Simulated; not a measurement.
# Zone-centre vibrations of EuS

EuS (space group Fm3̄m, No. 225), a = 5.800 Å. The modes were computed with LDA+U from force constants that density-functional perturbation theory gave on 4 × 4 × 4 wavevectors (a plane-wave cutoff of 420 eV and 12 × 12 × 12 k-points), at the computed lattice constants. Each line is drawn with a width of 12 cm⁻¹, chosen for the plot; the lines are those of transverse modes, and the longitudinal ones of polar modes lie higher.

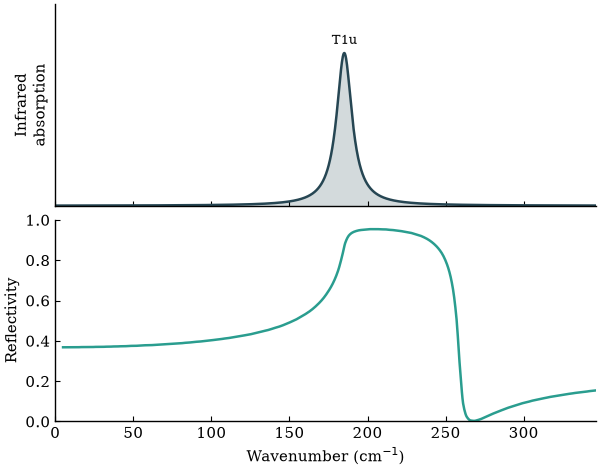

With two atoms in the primitive cell there are 3 optical modes. The two transverse ones lie at 185.1 cm⁻¹; the longitudinal one is lifted by its electric field. More than 80 % of the light is reflected from about 185 to 250 cm⁻¹: the reststrahlen band. The reflectivity treats each mode as an oscillator whose damping is assumed to be 2 % of its frequency.

The run is spin-polarised and ferromagnetic; other magnetic orders weren't compared here.

Cost of the run (DFPT phonons, LDA+U, spin-polarised, EuS, 2 atoms, k-mesh 12×12×12, cutoff 420 eV, q-mesh 4×4×4): 14 min of wall time on 8 threads of Arm Neoverse N1, shared host.
